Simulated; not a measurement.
## Single-point calculation of GeI2

- system: GeI2 (3 atoms in the cell)
- method: DFT, PBEsol, all-electron LAPW, scalar-relativistic; levels at fixed fractional wave vectors of a strained or displaced cell, no spin polarisation

The structure derives from an entry of the Crystallography Open Database. It belongs to a series of runs on one base structure; here: under 7 GPa. Figures and captions count atoms from 1; the log counts them from 0 in places.

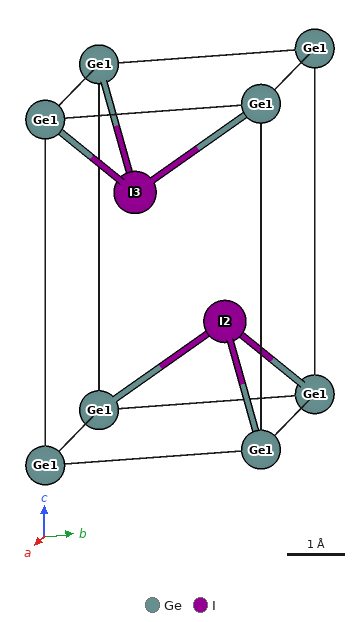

**Figure 1.** The structure as given in the input (ball-and-stick view of the cell of the calculation, seen slightly off an axis; atoms are numbered from 1 in the order of the input).

## Input file
```yaml
crystal:
  lattice:
    - [3.94204860253, 0.0, 0.0]
    - [-1.97102430126, 3.41391423274, 0.0]
    - [0.0, 0.0, 6.27588406586]
  atoms:
    - { symbol: Ge, position: [0.0, 0.0, 0.0] }
    - { symbol: I, position: [0.333333333333, 0.666666666667, 0.279173165582] }
    - { symbol: I, position: [0.666666666667, 0.333333333333, 0.720826834418] }
kpoints:
  mp_grid: { grid: [6, 6, 4] }
scf:
  occupations: { method: fixed }
  convergence: { dr2_threshold: 1.0e-10 }
hamiltonian:
  xc: pbesol
  pseudopotentials: { kind: all_electron, lapw: { basis_error: 0.0005 } }
output:
  forces: true
  stress: true
  eigenstates:
    kpoints:
      - [0.0, 0.0, 0.0]
      - [0.0, 0.0, 0.5]
      - [0.5, -0.5, 0.0]
      - [0.0, 0.5, 0.0]
      - [0.5, 0.0, 0.0]
      - [-0.1, 0.1, 0.5]
      - [0.0, -0.1, 0.5]
      - [-0.1, 0.0, -0.5]
      - [-0.5, 0.0, -0.5]
      - [-0.5, 0.5, 0.5]
      - [0.0, -0.5, 0.5]
  eigenvalues: true
```

Launched with:
```bash
dft run input.yaml --threads 1 --pin off --max-ram 3072MiB --backend cpu --events-out ev --progress --plain --runs-dir out
```

## The program's output
```
LAPW: plane waves up to 7.878 Å⁻¹, error target 5.0e-4 eV per atom; small_component_spin mean_spin; Ge in spheres of 1.416 Å, 22 of its electrons in bands, Dirac shells []; I in spheres of 1.456 Å, 25 of its electrons in bands, Dirac shells [] (how accurate: hamiltonian.pseudopotentials.lapw.basis_error, Limitations)
Engine: dft, x86_64-unknown-linux-gnu
Pseudopotentials: kind: all_electron
Pseudopotential: Ge, LAPW, valence charge 22, lapw/all_electron/scalar/gaussian/Ge, Koelling and Harmon's equation, gaussian nucleus
Pseudopotential: I, LAPW, valence charge 25, lapw/all_electron/scalar/gaussian/I, Koelling and Harmon's equation, gaussian nucleus
Functional definition: PBEsol
  exchange = pbesol_x
  correlation = pbesol_c
davidson cushion auto → on  (no smearing: the cushion is to keep the highest requested band from converging to the state above it; pin scf.eigensolver.cushion to override)
Crystal: 3 atoms, lattice volume = 84.460 Å³
Basis set: ecut = 236.48473969643376 eV, 687 PW (Γ), exchange–correlation at level 2
Bands: 44, of which v1, the nominal top of the filled ones, is band 36 counted from 1 (35 counted from 0)
Symmetry: 12 space group operations
Space group: P-3m1 (ITA 164), of the structure as read, at distance tolerance 4.4e-5 Å
k-points: 24 of 144
Non-local potential: Ge, projectors of the file, none
Non-local potential: I, projectors of the file, none
Initial density: superposition of atomic densities (chi_scale 0.1, normalization cell, long waves kept (reshape's long-wave potential 0.24 eV rms))
Initial wavefunctions: plane waves of lowest kinetic energy (no species holds an atomic orbital)
Functional: x = pbesol(κ = 0.804, μ = 0.12345679012345678), c = pbesol(β = 0.046)
iter 1 solved again at ethr=1.05e-4 eV; its pass at ethr=1.00e-1 eV (dr2=7.53e-2 eV) is discarded
SCF iter   1: F=—  HF=-444198.098798 eV  |F-HF|=—  |Δ(HF+E_count)|=         —  Δρ=8.86e-3  dr2=7.57e-2  ethr=1.05e-4  ⟨swp⟩=3.0  Hψ=6962  notcnv=0
preconditioner: auto → Resta (q_TF=auto, 2.657 Å⁻¹)  ε∞=3.2  [insulator: Δε(μ)=1.372 eV  Ē_g=11.609 eV  n_scr=22 (ndim 8)  ℏωp=17.1 eV  f_vac=0.049  ε∞_Penn≈3.2]
SCF iter   2: F=—  HF=-444198.090065 eV  |F-HF|=—  |Δ(HF+E_count)|=   8.73e-3  Δρ=5.27e-3  dr2=2.79e-2  ethr=1.05e-4  ⟨swp⟩=2.0  Hψ=3264  notcnv=0
iter 3 solved again at ethr=3.67e-6 eV; its pass at ethr=3.87e-5 eV (dr2=2.64e-3 eV) is discarded
SCF iter   3: F=—  HF=-444198.090015 eV  |F-HF|=—  |Δ(HF+E_count)|=   5.02e-5  Δρ=1.20e-3  dr2=2.64e-3  ethr=3.67e-6  ⟨swp⟩=2.0  Hψ=5662  notcnv=0
SCF iter   4: F=—  HF=-444198.088532 eV  |F-HF|=—  |Δ(HF+E_count)|=         —  Δρ=4.20e-4  dr2=2.37e-4  ethr=3.67e-6  ⟨swp⟩=2.3  Hψ=3272  notcnv=0
the basis was enlarged: its passes take 68.8 KiB over the memory plan, 1 of 1 planned eigensolver slots
SCF iter   5: F=—  HF=-444198.088564 eV  |F-HF|=—  |Δ(HF+E_count)|=   3.21e-5  Δρ=1.16e-4  dr2=1.78e-5  ethr=3.30e-7  ⟨swp⟩=3.0  Hψ=3402  notcnv=0
SCF iter   6: F=—  HF=-444198.088572 eV  |F-HF|=—  |Δ(HF+E_count)|=   7.40e-6  Δρ=4.32e-5  dr2=2.45e-6  ethr=2.47e-8  ⟨swp⟩=3.0  Hψ=3480  notcnv=0
SCF iter   7: F=—  HF=-444198.088574 eV  |F-HF|=—  |Δ(HF+E_count)|=   1.94e-6  Δρ=1.54e-5  dr2=3.80e-7  ethr=3.40e-9  ⟨swp⟩=3.1  Hψ=3535  notcnv=0
SCF iter   8: F=—  HF=-444198.088574 eV  |F-HF|=—  |Δ(HF+E_count)|=   8.06e-8  Δρ=4.78e-6  dr2=2.84e-8  ethr=5.27e-10  ⟨swp⟩=3.1  Hψ=3480  notcnv=0
SCF iter   9: F=—  HF=-444198.088574 eV  |F-HF|=—  |Δ(HF+E_count)|=   3.00e-8  Δρ=1.30e-6  dr2=2.26e-9  ethr=3.94e-11  ⟨swp⟩=3.8  Hψ=3627  notcnv=0
SCF iter  10: F=—  HF=-444198.088574 eV  |F-HF|=—  |Δ(HF+E_count)|=   1.86e-9  Δρ=3.44e-7  dr2=3.49e-10  ethr=5.46e-12 (applied; sched 3.14e-12)  ⟨swp⟩=3.6  Hψ=3509  notcnv=0
SCF iter  11: F=-444198.088574 eV  HF=-444198.088574 eV  |F-HF|=1.75e-10  |Δ(HF+E_count)|=  3.49e-10  Δρ=1.78e-7  dr2=3.67e-11  ethr=4.99e-12 (applied; sched 1.00e-12)  ⟨swp⟩=2.3  Hψ=3272  notcnv=0
SCF 1 converged in 11 iterations: F = -444198.088574 eV  dr2 = 3.67e-11
```

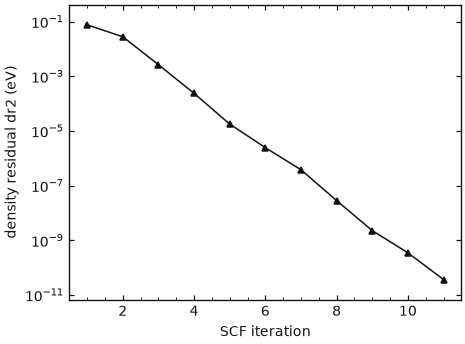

**Figure 2.** Convergence of the self-consistent field: density residual dr2 against the SCF iteration. The residual falls at every step.

```
NSCF: frozen V_eff on 11 k-points
SCF converged after 11 iterations
Free energy (F): -444198.088574 eV
Harris-Foulkes:  -444198.088574 eV  (|F-HF|=1.75e-10)
Internal energy: -444198.088574 eV  (E = F + TS)
E sigma→0 (E₀):  -444198.088574 eV
Fermi energy:    11.722644 eV
--- Per-component energies (eV) ---
  E_band       = -3600.006256
  E_kinetic    = 467962.670500
  E_xc         = -11846.843468
  E_electrostatic = -900313.915605  (all electrons and nuclei)
  E_smearing   = -0.000000  (= −TS)
  E_closure    = 0.000000  (closes the sum)
  E_atoms      = -444189.022620  (free atoms, spherical and without spin; not in F)
  Σ components = -444198.088574   (vs F -444198.088574, Δ=0.00e0)
  Basis errors (estimates in eV, not in F): energy 2.3e-4 per atom: plane waves 2.1e-4 (1.1e-4 summed), levels above the bands 0.0e0, relativity 2.0e-9, radial functions 1.7e-5, core shells 5.2e-10; eigenvalues (radial functions only) 9.8e-7; not estimated: angular momenta, meshes, grids; target (lapw.basis_error) 5.0e-4; muffin-tin radii Ge 1.416 Å, I 1.456 Å
--- Forces (eV/Å), atoms counted from 1 ---
  atom   1  Ge     0.00000000     0.00000000     0.00000000
  atom   2  I      0.00000000     0.00000000     0.00285524
  atom   3  I     -0.00000000    -0.00000000    -0.00285524
  max |Σ_I F_I| component: 2.31e-18 eV/Å
--- Stress (GPa, compression-positive) ---
        7.037641       0.000000       0.000000
        0.000000       7.037641      -0.000000
        0.000000      -0.000000       7.015458
  P = ⅓ Tr σ = 7.0302 GPa (70.302 kbar)
--- Band table (eV; the first three rows and the last of 24) ---
  k-point 0: bands = ["-163.9175", "-163.9175", "-152.0461", "-110.9978", "-110.9978", "-110.9776", "-110.9776", "-110.9776", "-110.9776", "-99.3631", "-99.3564", "-99.3564", "-33.9167", "-33.9165", "-33.9137", "-33.9137", "-33.9102", "-33.9102", "-33.8953", "-33.8953", "-33.8950", "-33.8950", "-13.3238", "-13.3238", "-13.3206", "-13.3136", "-13.3136", "-3.3027", "-1.7311", "2.9870", "9.5844", "9.5844", "9.6984", "9.6984", "9.7969", "9.8005", "13.5226", "13.8235", "13.8235", "17.3136", "17.8910", "18.6000", "18.6000", "18.6944"]
  k-point 1: bands = ["-163.9175", "-163.9175", "-152.0461", "-110.9978", "-110.9978", "-110.9776", "-110.9776", "-110.9776", "-110.9776", "-99.3631", "-99.3564", "-99.3564", "-33.9167", "-33.9165", "-33.9136", "-33.9136", "-33.9104", "-33.9104", "-33.8953", "-33.8953", "-33.8950", "-33.8950", "-13.3238", "-13.3238", "-13.3205", "-13.3136", "-13.3136", "-3.1405", "-2.0515", "3.5157", "8.1406", "9.4547", "9.4547", "9.8903", "9.8903", "11.1279", "13.3328", "13.5910", "13.5910", "16.6878", "18.0600", "18.0600", "18.5933", "19.7105"]
  k-point 2: bands = ["-163.9175", "-163.9175", "-152.0461", "-110.9978", "-110.9978", "-110.9776", "-110.9776", "-110.9776", "-110.9776", "-99.3631", "-99.3564", "-99.3564", "-33.9168", "-33.9165", "-33.9134", "-33.9134", "-33.9105", "-33.9105", "-33.8953", "-33.8953", "-33.8950", "-33.8950", "-13.3238", "-13.3238", "-13.3205", "-13.3136", "-13.3136", "-2.7828", "-2.5484", "4.1873", "7.1265", "9.3954", "9.3954", "10.0167", "10.0167", "11.7226", "13.0880", "13.3738", "13.3738", "16.2965", "17.7556", "17.7556", "19.4213", "20.0160"]
  k-point 23: bands = ["-163.9175", "-163.9175", "-152.0461", "-110.9978", "-110.9978", "-110.9777", "-110.9776", "-110.9776", "-110.9776", "-99.3631", "-99.3564", "-99.3564", "-33.9162", "-33.9162", "-33.9142", "-33.9117", "-33.9117", "-33.9105", "-33.8944", "-33.8940", "-33.8940", "-33.8938", "-13.3276", "-13.3276", "-13.3167", "-13.3111", "-13.3111", "-1.5123", "-1.5123", "2.7170", "5.9249", "5.9249", "6.2578", "9.6330", "9.6330", "10.9465", "13.3622", "13.3622", "14.0825", "18.3068", "18.8328", "18.8328", "19.3465", "20.4359"]
```

## Summary

```csv
quantity,value
outcome,converged
space group (tolerance 0.01 Å),P-3m1 (164)
electrons in bands (core shells apart),72
free energy,−444198.0886 eV
Fermi energy,11.723 eV
gap on the k-point mesh,1.36 eV
pressure,7.03 GPa
largest force (length of the vector),0.003 eV/Å
hardware,"1 thread of Intel Xeon (Granite Rapids), 64 GiB of memory available, shared host"
wall time,13 s
peak memory,0.42 GiB
```

The cell is under a pressure of 7.0 GPa at this level, so it is not at its equilibrium volume.
